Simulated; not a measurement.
# LiF (Fm-3m):S_F, thermodynamic levels from a 54-atom cell

Charge states of S_F in LiF (Fm-3m), set against the band edges. Model: a cell of 54 host atoms with 1 F taken out and 1 S put in.

Main program and level: unnamed code; place-levels on PBEsol runs: charge-transition levels and formation energies with image-charge correction and potential alignment at the atomic sites; PAW set soft_1.

## (1) The starting structure

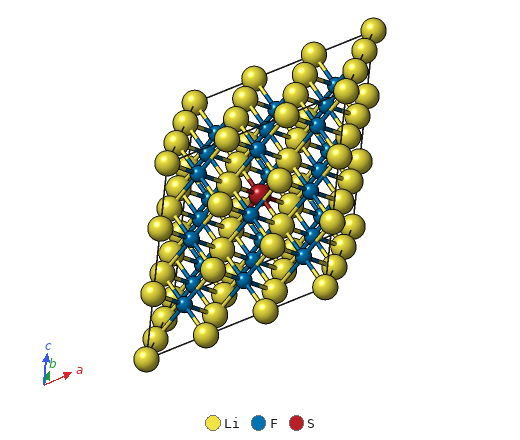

The starting structure, seen slightly off an axis (lithium yellow, fluorine blue, sulfur red). Bonds to atoms that aren't drawn are left out. Some periodic images of atoms are drawn too.

The cell holds 54 atoms: 27 Li, 26 F and 1 S. Its edges and angles: a = 8.499 Å, b = 8.499 Å, c = 8.499 Å, α = 60.0°, β = 60.0°, γ = 60.0°. It derives from LiF (space group Fm-3m). Nearest the centre at fractional (0.500, 0.500, 0.500): S28 at 0.00 Å, Li29 at 2.00 Å, Li35 at 2.00 Å, Li51 at 2.00 Å, Li47 at 2.00 Å, Li45 at 2.00 Å, Li33 at 2.00 Å, F12 at 2.83 Å.

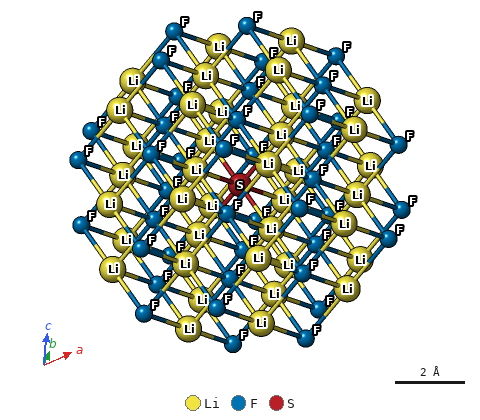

The atoms within 5 Å of the centre.

Known beforehand: the electronic dielectric constant, 2.09, and the static one, 9.46, from a response run on this crystal (DFPT, PBEsol) at that run's own cell.

The cell's shortest repeat is 8.5 Å.

## (2) What was run first

A transition level is the Fermi level at which two charge states cost the same, so each charge needs its own total energy, at its own relaxed structure.

Random displacements of about 0.05 Å break the site symmetry at the start, so that the relaxation can reach a distorted minimum if there is one. Forces are taken at one point at (¼, ¼, ¼). The cell holds 1 electron more than the neutral one, with a uniform background that keeps it neutral on the whole.

The sampling was tested on the host first: at the k-points planned (1x1x1 shifted 0.25 0.25 0.25) its energy lies 0.006 eV an atom from the dense-mesh value, under the bound of 0.02 eV set for this test; that bounds the host's error, not the defect's.

One of the inputs; charge, spin and start change from state to state.

qm1.relax/input.yaml

```yaml
crystal:
  lattice:
    - [0.0, 6.00988155, 6.00988155]
    - [6.00988155, 0.0, 6.00988155]
    - [6.00988155, 6.00988155, 0.0]
  atoms:
    - { symbol: Li, position: [0.0, 0.0, 0.0] }
    - { symbol: F, position: [0.16666667, 0.16666667, 0.16666667] }
[... 7 atom lines left out ...]
    - { symbol: F, position: [0.16666667, 0.5, 0.5] }
[... 1 atom line left out ...]
    - { symbol: F, position: [0.16666667, 0.5, 0.83333333] }
[... 3 atom lines left out ...]
    - { symbol: F, position: [0.16666667, 0.83333333, 0.5] }
    - { symbol: Li, position: [0.0, 0.66666667, 0.66666667] }
[... 4 atom lines left out ...]
    - { symbol: F, position: [0.5, 0.16666667, 0.5] }
[... 1 atom line left out ...]
    - { symbol: F, position: [0.5, 0.16666667, 0.83333333] }
[... 1 atom line left out ...]
    - { symbol: F, position: [0.5, 0.5, 0.16666667] }
[... 1 atom line left out ...]
    - { symbol: S, position: [0.5, 0.5, 0.5] }
    - { symbol: Li, position: [0.33333333, 0.33333333, 0.66666667] }
    - { symbol: F, position: [0.5, 0.5, 0.83333333] }
[... 1 atom line left out ...]
    - { symbol: F, position: [0.5, 0.83333333, 0.16666667] }
    - { symbol: Li, position: [0.33333333, 0.66666667, 0.33333333] }
    - { symbol: F, position: [0.5, 0.83333333, 0.5] }
    - { symbol: Li, position: [0.33333333, 0.66666667, 0.66666667] }
[... 4 atom lines left out ...]
    - { symbol: F, position: [0.83333333, 0.16666667, 0.5] }
[... 3 atom lines left out ...]
    - { symbol: F, position: [0.83333333, 0.5, 0.16666667] }
    - { symbol: Li, position: [0.66666667, 0.33333333, 0.33333333] }
    - { symbol: F, position: [0.83333333, 0.5, 0.5] }
    - { symbol: Li, position: [0.66666667, 0.33333333, 0.66666667] }
[... 3 atom lines left out ...]
    - { symbol: Li, position: [0.66666667, 0.66666667, 0.33333333] }
[... 2 atom lines left out ...]
    - { symbol: F, position: [0.83333333, 0.83333333, 0.83333333] }
  host:
    repeats: [3, 3, 3]
    atoms:
      - { symbol: Li, position: [0.0, 0.0, 0.0] }
      - { symbol: F, position: [0.5, 0.5, 0.5] }
total_charge: -1
basis:
  ecutwfc: 420
  xc_grid: 2
hamiltonian:
  xc: pbesol
  pseudopotentials: { kind: paw, paw: { folder: soft_1 }, xc_functional: pbe }
kpoints:
  mp_grid: { grid: [1, 1, 1], shift: [0.25, 0.25, 0.25] }
scf:
  occupations: { method: fixed }
  max_iter: 80
output:
  forces: true
  charged_corrections:
    epsilon: 2.09
    static_epsilon: 9.46
    defect_position: [0.5, 0.5, 0.5]
relax:
  f_tol: 0.02
  max_steps: 80
  random_displacement: { amplitude: 0.05, seed: 8871 }
checkpoint:
  write: "../qm1.relax.run"
  compress: false
  write_wavefunctions: true
  write_every: 100000
```

Started as:

```console
> dft run input.yaml --threads 4 --pin off --max-ram 7536MiB --backend cpu --events-out ev --progress --plain --runs-dir out
```

Defect states can disperse in a cell of this size, so the energy is taken again at a 2×2×2 shifted mesh, on the relaxed structure.

The run of this state that the levels use, under PBEsol:

qm1.point/input.yaml

```yaml
crystal:
  checkpoint: "../qm1.relax.run"
  host: checkpoint
total_charge: -1
basis:
  ecutwfc: 420
  xc_grid: 2
hamiltonian:
  xc: pbesol
  pseudopotentials: { kind: paw, paw: { folder: soft_1 }, xc_functional: pbe }
kpoints:
  mp_grid: { grid: [2, 2, 2], shift: [0.5, 0.5, 0.5] }
scf:
  occupations: { method: fermi_dirac, width: 0.01 }
  max_iter: 80
output:
  forces: true
  eigenvalues: true
  charged_corrections:
    epsilon: 2.09
    static_epsilon: 9.46
    defect_position: [0.5, 0.5, 0.5]
  eigenstates: { localisation: true }
  populations: true
  band_densities: [{ bands: [v1, v1] }, { bands: [c1, c1] }]
  write_density: true
  write_potential: true
  volumetric_format: npy
checkpoint:
  read: "../qm1.relax.run"
  write: "../qm1.point.run"
  compress: false
  write_wavefunctions: false
  write_every: 100000
```

Relaxations under PBEsol at one point at (¼, ¼, ¼); times on 4 threads of Arm Neoverse V1, shared host:

| charge | moment (μB) | occupations | outcome | steps | largest displacement against the far atoms (Å) | time |
| --- | --- | --- | --- | --- | --- | --- |
| −1 | 0 | fixed | converged | 4 | 0.14 | 17 s |
| 0 | 1 | fixed | converged | 12 | 0.25 | 97 s |
| +1 | 0 | fixed | not converged | - | - | 17 s |
| +1 | 0 | fermi-dirac | converged | 10 | 0.29 | 73 s |
| +1 | 2 | fixed | converged | 7 | 0.30 | 56 s |

Single points under PBEsol at a 2×2×2 shifted mesh; times on 4 threads of Arm Neoverse V1, shared host:

```csv
charge,moment (μB),occupations,outcome,time
−1,0,fermi-dirac,converged,28 s
0,1,fermi-dirac,converged,66 s
+1,0,fermi-dirac,converged,31 s
+1,2,fermi-dirac,converged,58 s
```

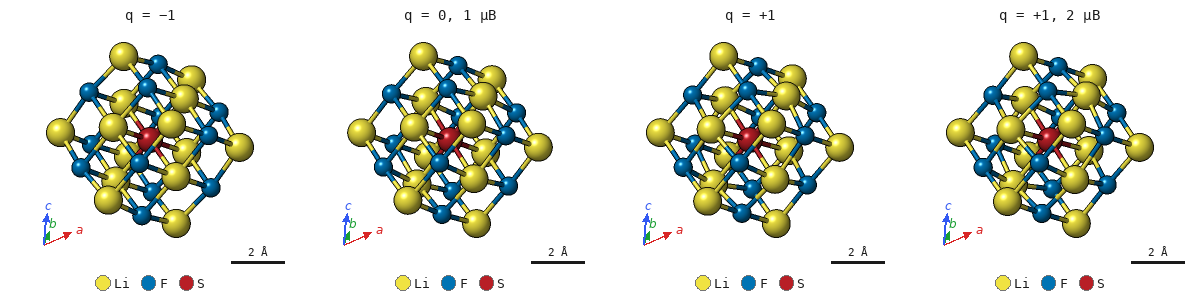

The structures near the centre after relaxation with PBEsol, by charge.

Distances (Å) from S28 to the nearest atoms after relaxation with PBEsol:

| charge | moment (μB) | 1. | 2. | 3. | 4. | 5. | 6. |
| --- | --- | --- | --- | --- | --- | --- | --- |
| −1 | 0 | Li 2.15 | Li 2.15 | Li 2.15 | Li 2.15 | Li 2.15 | Li 2.15 |
| 0 | 1 | Li 2.21 | Li 2.21 | Li 2.22 | Li 2.22 | Li 2.23 | Li 2.23 |
| +1 | 0 | Li 2.28 | Li 2.28 | Li 2.28 | Li 2.28 | Li 2.28 | Li 2.28 |
| +1 | 2 | Li 2.28 | Li 2.28 | Li 2.29 | Li 2.29 | Li 2.29 | Li 2.29 |

## (3) place-levels, PBEsol

A charged cell interacts with its images and the background, and its potential has another zero than the host's. place-levels removes the first by a point-charge model, screened by the static dielectric constant since the ions have relaxed around the charge, and the second by comparing potentials at atoms far from the defect.

The host is a run of the defect-free crystal in the same cutoffs, grids and k-points, so that basis and sampling errors cancel in part in the differences. The host is run in a cell of 2 atoms on a matching mesh. Its band edges are searched through the zone by a band path, so the gap is smaller than, or equal to, that on the mesh. Chemical potentials are energies per atom of F (F2 molecule) and S (S12 rings, Pnnm, not the stable S8 form), run with the same functional and cutoff.

levels.point.yaml

```yaml
host:
  run: host.point.run
states: [qm1.point.run, q0_M1.point.run, qp1.point.run, qp1_M2.point.run]
geometry_from:
  qm1.point.run: qm1.relax.run
  q0_M1.point.run: q0_M1.relax.run
  qp1.point.run: qp1.relax_smeared.run
  qp1_M2.point.run: qp1_M2.relax.run
chemical_potentials:
  F:
    energy: -797.650638
    dataset: "<sha256 of the dataset>"
  S:
    energy: -884.879195
    dataset: "<sha256 of the dataset>"
epsilon: 2.09
static_epsilon: 9.46
vertical:
  - { from: qm1.point.run, to: qm1.point_neutral.run }
  - { from: qp1.point.run, to: qp1.point_neutral.run }
  - { from: qp1_M2.point.run, to: qp1_M2.point_neutral.run }
```

Started as:

```console
> dft place-levels levels.point.yaml -- --threads 4 --pin off --max-ram 7536MiB
```

Numbers of over 12 decimals in the logs are rounded to 6 here.

What it wrote:

```text
[... repeated set-up lines and file paths are left out, and long positions are rounded to six places ...]
(+1/0) 2.176 eV above the valence edge, 6.881 eV under the conduction edge
(0/-1) 3.743 eV above the valence edge, 5.314 eV under the conduction edge
formation energy of charge +1: +5.544 eV with the Fermi level at the valence edge
formation energy of charge 0: +7.720 eV with the Fermi level at the valence edge
formation energy of charge -1: +11.464 eV with the Fermi level at the valence edge
vertical -1 to 0: no energy, since no alignment is typed
  the change from vertical[0].from (qm1.point.run) to vertical[0].to (qm1.point_neutral.run): by its potential at epsilon 2.09 it stands at 0.499 0.501 0.500, with an rms radius of about 1.5 Å (0.9 0.9 0.9 Å across the planes of the cell's vectors); [...]
vertical +1 to 0: no energy, since no alignment is typed
  the change from vertical[1].from (qp1.point.run) to vertical[1].to (qp1.point_neutral.run): by its potential at epsilon 2.09 it stands at 0.500 0.500 0.500, with an rms radius of about 2.0 Å (1.2 1.2 1.1 Å across the planes of the cell's vectors); [...]
vertical +1 to 0: no energy, since no alignment is typed
  the change from vertical[2].from (qp1_M2.point.run) to vertical[2].to (qp1_M2.point_neutral.run): by its potential at epsilon 2.09 it stands at 0.499 0.500 0.500, with an rms radius of about 1.8 Å (1.0 1.0 1.0 Å across the planes of the cell's vectors); [...]
  edges by pbesol, gap 9.057 eV; the host is sampled to repeats of 17.00 Å
  the defect's cells are sampled to repeats of 17.00 Å, like sampling
  charge +1: -27259.8350 eV with its correction of +0.590 eV, at epsilon 9.46, aligned at sites: +0.2999 eV, mean over 21 atomic sites at or beyond 4.25 Å from the defect at [0.5000, 0.5000, 0.5000], with +0.000000 for the charge's moments and without [...]
  charge 0: +0.000 eV for its dipole among its images, +0.000 omitted
  charge -1: -27251.9222 eV with its correction of +0.034 eV, at epsilon 9.46, aligned at sites: +0.2559 eV, mean over 21 atomic sites at or beyond 4.25 Å from the defect at [0.5000, 0.5000, 0.5000], with +0.000000 for the charge's moments and without [...]
  charge +1: states[2] (qp1.point.run) stands 0.550 eV higher, with a moment of 0.00 μB against 2.00
  states[2] (qp1.point.run): levels filled in part (TS 0.015 eV): its energy is of no whole electron's
  of states[3] (qp1_M2.point.run): its alignment with the host at atomic sites is doubtful: the cell is too small to show whether the defect's potential has decayed: take a larger one
  of states[1] (q0_M1.point.run): its alignment with the host at atomic sites is doubtful: the cell is too small to show whether the defect's potential has decayed: take a larger one
  of states[0] (qm1.point.run): its alignment with the host at atomic sites is doubtful: the cell is too small to show whether the defect's potential has decayed: take a larger one
  of states[2] (qp1.point.run): its alignment with the host at atomic sites is doubtful: the cell is too small to show whether the defect's potential has decayed: take a larger one
  vertical[0].to (qm1.point_neutral.run): levels filled in part (TS 0.009 eV): its energy is of no whole electron's
  vertical[1].from (qp1.point.run): levels filled in part (TS 0.015 eV): its energy is of no whole electron's
  vertical[1].to (qp1.point_neutral.run): levels filled in part (TS 0.005 eV): its energy is of no whole electron's
  vertical[2].to (qp1_M2.point_neutral.run): levels filled in part (TS 0.005 eV): its energy is of no whole electron's
  of vertical[2].to (qp1_M2.point_neutral.run): it set out from the moments of a save, which an earlier run chose (saved_moments_taken)
```

Elapsed: 0.42 s, on 4 threads of Arm Neoverse V1, shared host.

Levels between the charges placed, in eV above the valence top:

```csv
,gap (eV),(+1/0),(0/−1)
PBEsol,9.06,2.18,3.74
```

Corrections by state:

```csv
charge,moment (μB),image terms and alignment (eV),band filling (eV),ε used,"over the lowest of its charge, as the program ranks them, band filling apart (eV)"
+1,2.0,0.590,-,9.46,0.000
0,1.0,0.000,-,-,0.000
−1,0.0,0.034,-,9.46,0.000
+1,0.0,0.581,-,9.46,0.550
```

The charged structures listed were also run neutral, and place-levels reads from each pair, by the potential or the spins, how wide the charge is by which they differ; that can be the carrier of either run.

```csv
charge,rms radius (Å),spread where it is widest against the cell (Å),wide from (Å),reading
+1,1.8,1.03,1.20,narrow
−1,1.5,0.90,1.20,narrow
```

The neutral runs of these pairs need not share the spin of the lowest neutral state, and very wide values only mean spread over the cell.

From the program's caveats on the states, each cut to its opening words:

- charge +1 (2 μB), 0 (1 μB), −1, +1: its alignment with the host at atomic sites is doubtful: the cell is too small to show whether the defect's potential has decayed: take a larger one

Chemical potentials of the elements' reference phases, run alike. Formation energies (elemental references), with the Fermi level at the valence top and at the conduction bottom (gap 9.06 eV):

```
charge  at valence top (eV)  at conduction bottom (eV)  correction included (eV)
    +1                 5.54                      14.60                      0.59
     0                 7.72                       7.72                      0.00
    −1                11.46                       2.41                      0.03
```

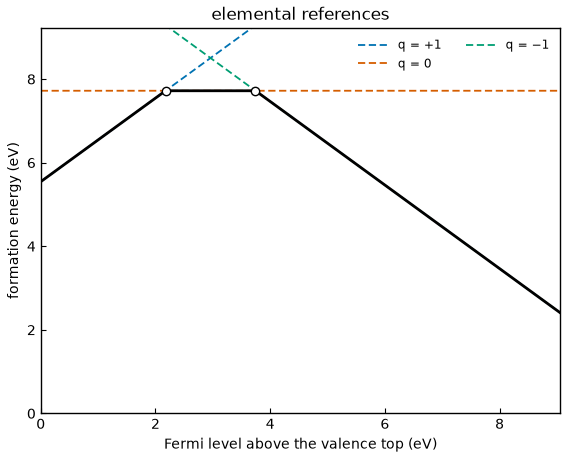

Formation energy against Fermi level; the thick line follows the lowest charge state and circles mark the transition levels.

Charge transition levels, in eV, zero at the valence-band top of the host:

```csv
,conduction bottom,valence top
S_F,9.06,0.00
```

|  | level | energy (eV) |
| --- | --- | --- |
| S_F | (+1/0) | 2.18 |
| S_F | (0/−1) | 3.74 |

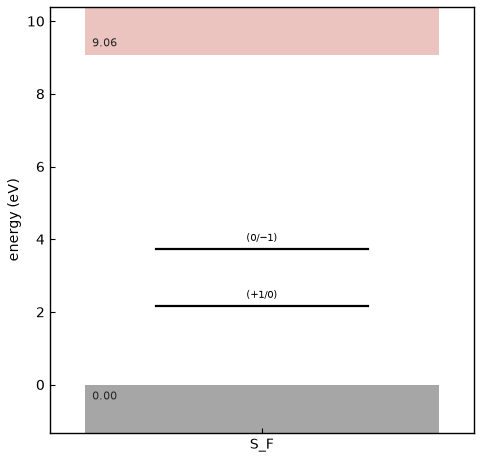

Charge transition levels. Shaded: valence and conduction bands.

## (4) Outcome

```json
{"gap of the host": "9.06 eV (PBEsol)", "level (plus 1/0)": "2.18 eV above the valence top", "level (0/minus 1)": "3.74 eV above the valence top", "lowest of the charges placed, just above the valence top (0.02 eV)": "+1", "lowest of the charges placed, just below the conduction bottom (0.02 eV)": "−1", "lowest formation energy at mid-gap of the charges run, elemental references": "6.94 eV"}
```

Of the charges placed (−1, 0 and +1), the lowest changes at 2.18 eV (+1/0) and 3.74 eV (0/−1) above the valence top, in a gap of 9.06 eV. Charges above +1 and below −1 were not placed, so these runs say nothing of levels that involve them. States placed: +1 at 2 μB and 0 μB; 0 at 1 μB; −1 at 0 μB. Other spin states or structures, where not listed, weren't placed. S is taken at its element; compounds, which aren't counted here, bound the chemical potentials and would shift these formation energies. The program doubts the alignment of potentials for at least one state, a sign that the cell is small. Keep in mind: the images are only 8.5 Å apart; PBEsol makes the gap too small and tends to spread out bound carriers; where a gas molecule sets a chemical potential or the host's formation energy, its binding is uncorrected.

[Logs are printed without paths, hosts, clocks, repeated set-up lines and the standing remarks that a program may print on its own settings, such as how far it seeks lower states.]

[Hosts, paths, dates, database ids (printed as entryN), source tags and the programs' standing remarks are cut or masked in the printed files.]

[Where a table of states has a column of steps, it counts the stored structures, which are thinned; the runs took as many ionic steps or more.]

[A defect's name tells the site on which it was built; relaxed atoms can leave that site.]

[For some hosts the program warned that the k-mesh of the response run may be too coarse for force constants and the static dielectric constant; such warnings are not shown here.]
